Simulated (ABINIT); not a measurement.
Geometry relaxation of Si (part 1 of 3)

System: Si (I4/mmm, 1 atom in the cell).
Method: Kohn-Sham DFT of a periodic cell, LDA, PseudoDojo NC SR LDA v0.4.1 standard, no spin polarisation (ABINIT 10.8.3).

The structure derives from a Materials Project entry.

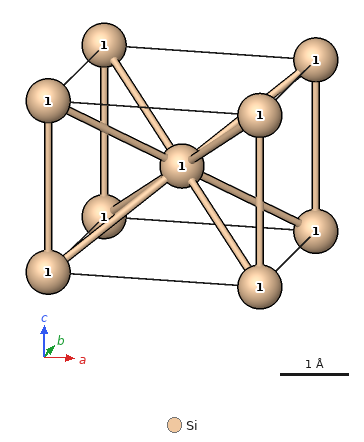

The starting structure (ball-and-stick view of the cell 2 times as large as that of the calculation, set on its symmetry axes, seen slightly off an axis; atoms are numbered from 1 in the order of the input). An atom can appear more than once, as a periodic image.

Results in brief

```tsv
quantity	value
outcome	converged
space group (tolerance 0.01 Å)	I4/mmm (139)
electrons treated	4
free energy	−115.6053 eV
Fermi energy	9.010 eV
gap on the k-point mesh	none (metallic)
pressure	0.00 GPa
final volume	13.96 Å³
largest force (length of the vector) at the end	under 0.001 eV/Å
final cell	a = 2.654 Å, b = 2.654 Å, c = 2.654 Å, α = 104.12°, β = 104.12°, γ = 120.80°
hardware	1 thread of Arm Neoverse V1, 24 GiB of memory available, shared host
wall time	24 s
peak memory	0.06 GiB
```

Input file
```
# Pseudopotentials
pp_dirpath "./"
pseudos "Si.upf"

# Structure
acell 3*1.0 Angstrom
rprim
    -1.6269149300     1.6269149300     1.3203298500
     1.6269149300    -1.6269149300     1.3203298500
     1.6269149300     1.6269149300    -1.3203298500
ntypat 1
znucl 14
natom 1
typat 1
chkprim 0
chksymtnons 0
tolsym 1.0e-6
xred
            0.0            0.0            0.0

# Plane-wave basis
ecut 16.0
ecutsm 0.5

# k points
kptopt 1
ngkpt 10 10 10
nshiftk 1
shiftk 0.0 0.0 0.0

# Exchange and correlation
ixc 7

# Bands and occupations
nband 6
occopt 3
tsmear 0.00183747

# SCF cycle
nstep 80
tolvrs 1.0e-12

# Output
iomode 3
prteig 0
prtebands 0
prtwf 0
prtden 0

# Relaxation
ionmov 2
optcell 2
ntime 50
tolmxf 2.0e-5
dilatmx 1.08
```

Run as:
```bash
abinit run.abi > log 2>&1
```

Output
```
.Version 10.8.3 of ABINIT
 Symmetries : space group I4/m m m (#139); Bravais tI (body-center tetrag.)
================================================================================
 Values of the parameters that define the memory need of the present run
     intxc =       0    ionmov =       2      iscf =       7    lmnmax =       6
     lnmax =       6     mgfft =      20  mpssoang =       3    mqgrid =    3001
     natom =       1  nloc_mem =       1    nspden =       1   nspinor =       1
    nsppol =       1      nsym =      16    n1xccc =    2501    ntypat =       1
    occopt =       3   xclevel =       1
       mpw =         373          nfft =        8000          nkpt =         102
================================================================================
================================================================================

--------------------------------------------------------------------------------
------------- Echo of variables that govern the present computation ------------
--------------------------------------------------------------------------------
 -outvars: echo values of preprocessed input variables --------
            acell      1.8897261259E+00  1.8897261259E+00  1.8897261259E+00 Bohr
              amu      2.80855000E+01
          chkprim           0
      chksymtnons           0
          dilatmx      1.08000000E+00
             ecut      1.60000000E+01 Hartree
           ecutsm      5.00000000E-01 Hartree
           ionmov           2
                       outvar_i_n : Printing only first  50 k-points.
              ixc           7
                       outvar_i_n : Printing only first  50 k-points.
         kptrlatt       10    0    0      0   10    0      0    0   10
          kptrlen      4.99012362E+01
            natom           1
            nband           6
            ngfft          20      20      20
             nkpt         102
            nstep          80
             nsym          16
            ntime          50
           ntypat           1
                       prtocc : prtvol=0, do not print more k-points.
           occopt           3
          optcell           2
           prtden           0
        prtebands           0
           prteig           0
            prtwf           0
            rprim     -1.6269149300E+00  1.6269149300E+00  1.3203298500E+00
                       1.6269149300E+00 -1.6269149300E+00  1.3203298500E+00
                       1.6269149300E+00  1.6269149300E+00 -1.3203298500E+00
          spgroup         139
           tolmxf      2.00000000E-05
           tolsym      1.00000000E-06
           tolvrs      1.00000000E-12
           tsmear      1.83747000E-03 Hartree
            typat      1
                       outvars : Printing only first  50 k-points.
            znucl       14.00000

================================================================================

 chkinp: Checking input parameters for consistency.

================================================================================
== DATASET  1 ==================================================================

--- !DatasetInfo
iteration_state: {dtset: 1, }
dimensions: {natom: 1, nkpt: 102, mband: 6, nsppol: 1, nspinor: 1, nspden: 1, mpw: 373, }
cutoff_energies: {ecut:  16.0, pawecutdg:  -1.0, }
electrons: {nelect:   4.00000000E+00, charge:   0.00000000E+00, occopt:   3.00000000E+00, tsmear:   1.83747000E-03, }
meta: {optdriver: 0, ionmov: 2, optcell: 2, iscf: 7, paral_kgb: 0, }
...

 Exchange-correlation functional for the present dataset will be:
  LDA: Perdew-Wang 92 LSD fit to Ceperley-Alder data - ixc=7
  J.P.Perdew and Y.Wang, PRB 45, 13244 (1992)

 Real(R)+Recip(G) space primitive vectors, cartesian coordinates (Bohr,Bohr^-1):
 R(1)= -3.0744236  3.0744236  2.4950618  G(1)=  0.0000000  0.1626321  0.2003958
 R(2)=  3.0744236 -3.0744236  2.4950618  G(2)=  0.1626321  0.0000000  0.2003958
 R(3)=  3.0744236  3.0744236 -2.4950618  G(3)=  0.1626321  0.1626321  0.0000000
 Unit cell volume ucvol=  9.4334103E+01 bohr^3
 Angles (23,13,12)=  1.04343234E+02  1.04343234E+02  1.20300802E+02 degrees

 getcut: wavevector=  0.0000  0.0000  0.0000  ngfft=  20  20  20
         ecut(hartree)=     18.662   => boxcut(ratio)=   2.05502

--- Pseudopotential description ------------------------------------------------
- pspini: atom type   1  psp file is ./Si.upf
  14.00000   4.00000  180309                  znucl, zion, pspdat
12 -1012 2 -1 1510                            pspcod,pspxc,lmax,lloc,mmax
     nproj     2     2     2

   2.66801583E+01                                ecore*ucvol(ha*bohr**3)
--------------------------------------------------------------------------------

================================================================================

=== [ionmov= 2] Broyden-Fletcher-Goldfarb-Shanno method (forces)
================================================================================

--- Iteration: ( 1/50) Internal Cycle: (1/1)
--------------------------------------------------------------------------------

---SELF-CONSISTENT-FIELD CONVERGENCE--------------------------------------------

--- !BeginCycle
iteration_state: {dtset: 1, itime: 1, icycle: 1, }
solver: {iscf: 7, nstep: 80, nline: 4, wfoptalg: 0, }
tolerances: {tolvrs: 1.00E-12, }
...

     iter   Etot(hartree)      deltaE(h)  residm     vres2
 ETOT  1  -4.2472303044598    -4.247E+00 9.356E-02 4.641E-01
 ETOT  2  -4.2483901539706    -1.160E-03 2.819E-03 7.955E-03
 ETOT  3  -4.2483924610695    -2.307E-06 1.056E-03 1.495E-05
 ETOT  4  -4.2483924655805    -4.511E-09 5.634E-04 4.881E-08
 ETOT  5  -4.2483924655931    -1.251E-11 1.705E-04 3.952E-10
 ETOT  6  -4.2483924655931    -8.349E-14 1.336E-04 2.151E-12
 ETOT  7  -4.2483924655931    -3.553E-15 6.072E-05 8.292E-16

 At SCF step    7       vres2   =  8.29E-16 < tolvrs=  1.00E-12 =>converged.

 Cartesian components of stress tensor (hartree/bohr^3)
  sigma(1 1)= -1.55050179E-05  sigma(3 2)=  0.00000000E+00
  sigma(2 2)= -1.55050179E-05  sigma(3 1)=  0.00000000E+00
  sigma(3 3)=  5.14919949E-05  sigma(2 1)=  0.00000000E+00

--- !ResultsGS
iteration_state: {dtset: 1, itime: 1, icycle: 1, }
comment   : Summary of ground state results
lattice_vectors:
- [ -3.0744236,   3.0744236,   2.4950618, ]
- [  3.0744236,  -3.0744236,   2.4950618, ]
- [  3.0744236,   3.0744236,  -2.4950618, ]
lattice_lengths: [   5.01293,    5.01293,    5.01293, ]
lattice_angles: [104.343, 104.343, 120.301, ] # degrees, (23, 13, 12)
lattice_volume:   9.4334103E+01
convergence: {deltae: -3.553E-15, res2:  8.292E-16, residm:  6.072E-05, diffor: null, }
etotal    :  -4.24839247E+00
entropy   :   0.00000000E+00
fermie    :   3.30500342E-01
cartesian_stress_tensor: # hartree/bohr^3
- [ -1.55050179E-05,   0.00000000E+00,   0.00000000E+00, ]
- [  0.00000000E+00,  -1.55050179E-05,   0.00000000E+00, ]
- [  0.00000000E+00,   0.00000000E+00,   5.14919949E-05, ]
pressure_GPa:  -2.0087E-01
xred      :
- [  0.0000E+00,   0.0000E+00,   0.0000E+00, Si]
cartesian_forces: # hartree/bohr
- [ -0.00000000E+00,  -0.00000000E+00,  -0.00000000E+00, ]
force_length_stats: {min:   0.00000000E+00, max:   0.00000000E+00, mean:   0.00000000E+00, }
...

 Integrated electronic density in atomic spheres:
 ------------------------------------------------
 Atom  Sphere_radius  Integrated_density
    1        2.00000          1.71931821

---OUTPUT-----------------------------------------------------------------------

 Cartesian coordinates (xcart) [bohr]
  0.00000000000000E+00  0.00000000000000E+00  0.00000000000000E+00
 Reduced coordinates (xred)
  0.00000000000000E+00  0.00000000000000E+00  0.00000000000000E+00
 Cartesian forces (fcart) [Ha/bohr]; max,rms= 0.00000E+00 0.00000E+00 (free atoms)
 -0.00000000000000E+00 -0.00000000000000E+00 -0.00000000000000E+00
 Gradient of E wrt nuclear positions in reduced coordinates (gred)
 -0.00000000000000E+00 -0.00000000000000E+00 -0.00000000000000E+00
 Scale of Primitive Cell (acell) [bohr]
  1.88972612590778E+00  1.88972612590778E+00  1.88972612590778E+00
 Real space primitive translations (rprimd) [bohr]
 -3.07442364785043E+00  3.07442364785043E+00  2.49506181236090E+00
  3.07442364785043E+00 -3.07442364785043E+00  2.49506181236090E+00
  3.07442364785043E+00  3.07442364785043E+00 -2.49506181236090E+00
 Unitary Cell Volume (ucvol) [Bohr^3]=  9.43341030710008E+01
 Angles (23,13,12)= [degrees]
  1.04343234442216E+02  1.04343234442216E+02  1.20300801989863E+02
 Lengths [Bohr]
  5.01293277238241E+00  5.01293277238241E+00  5.01293277238241E+00
 Stress tensor in cartesian coordinates (strten) [Ha/bohr^3]
 -1.55050179163375E-05  0.00000000000000E+00  0.00000000000000E+00
  0.00000000000000E+00 -1.55050179163375E-05  0.00000000000000E+00
  0.00000000000000E+00  0.00000000000000E+00  5.14919948524095E-05
 Total energy (etotal) [Ha]= -4.24839246559315E+00

--- Iteration: ( 2/50) Internal Cycle: (1/1)
--------------------------------------------------------------------------------

---SELF-CONSISTENT-FIELD CONVERGENCE--------------------------------------------

--- !BeginCycle
iteration_state: {dtset: 1, itime: 2, icycle: 1, }
solver: {iscf: 7, nstep: 80, nline: 4, wfoptalg: 0, }
tolerances: {tolvrs: 1.00E-12, }
...

     iter   Etot(hartree)      deltaE(h)  residm     vres2
 ETOT  1  -4.2484006815074    -4.248E+00 2.790E-04 2.392E-04
 ETOT  2  -4.2484007878091    -1.063E-07 5.699E-05 1.980E-06
 ETOT  3  -4.2484007885598    -7.507E-10 4.381E-05 6.153E-09
 ETOT  4  -4.2484007885615    -1.647E-12 4.712E-05 3.722E-12
 ETOT  5  -4.2484007885615    -3.553E-15 3.502E-05 5.601E-15

 At SCF step    5       vres2   =  5.60E-15 < tolvrs=  1.00E-12 =>converged.

 Cartesian components of stress tensor (hartree/bohr^3)
  sigma(1 1)= -1.52885872E-05  sigma(3 2)=  0.00000000E+00
  sigma(2 2)= -1.52885872E-05  sigma(3 1)=  0.00000000E+00
  sigma(3 3)=  4.38600675E-05  sigma(2 1)=  0.00000000E+00

--- !ResultsGS
iteration_state: {dtset: 1, itime: 2, icycle: 1, }
comment   : Summary of ground state results
lattice_vectors:
- [ -3.0758537,   3.0758537,   2.4912075, ]
- [  3.0758537,  -3.0758537,   2.4912075, ]
- [  3.0758537,   3.0758537,  -2.4912075, ]
lattice_lengths: [   5.01277,    5.01277,    5.01277, ]
lattice_angles: [104.299, 104.299, 120.400, ] # degrees, (23, 13, 12)
lattice_volume:   9.4276023E+01
convergence: {deltae: -3.553E-15, res2:  5.601E-15, residm:  3.502E-05, diffor: null, }
etotal    :  -4.24840079E+00
entropy   :   0.00000000E+00
fermie    :   3.30809245E-01
cartesian_stress_tensor: # hartree/bohr^3
- [ -1.52885872E-05,   0.00000000E+00,   0.00000000E+00, ]
- [  0.00000000E+00,  -1.52885872E-05,   0.00000000E+00, ]
- [  0.00000000E+00,   0.00000000E+00,   4.38600675E-05, ]
pressure_GPa:  -1.3027E-01
xred      :
- [  0.0000E+00,   0.0000E+00,   0.0000E+00, Si]
cartesian_forces: # hartree/bohr
- [ -0.00000000E+00,  -0.00000000E+00,  -0.00000000E+00, ]
force_length_stats: {min:   0.00000000E+00, max:   0.00000000E+00, mean:   0.00000000E+00, }
...

 Integrated electronic density in atomic spheres:
 ------------------------------------------------
 Atom  Sphere_radius  Integrated_density
    1        2.00000          1.72817131

---OUTPUT-----------------------------------------------------------------------
```
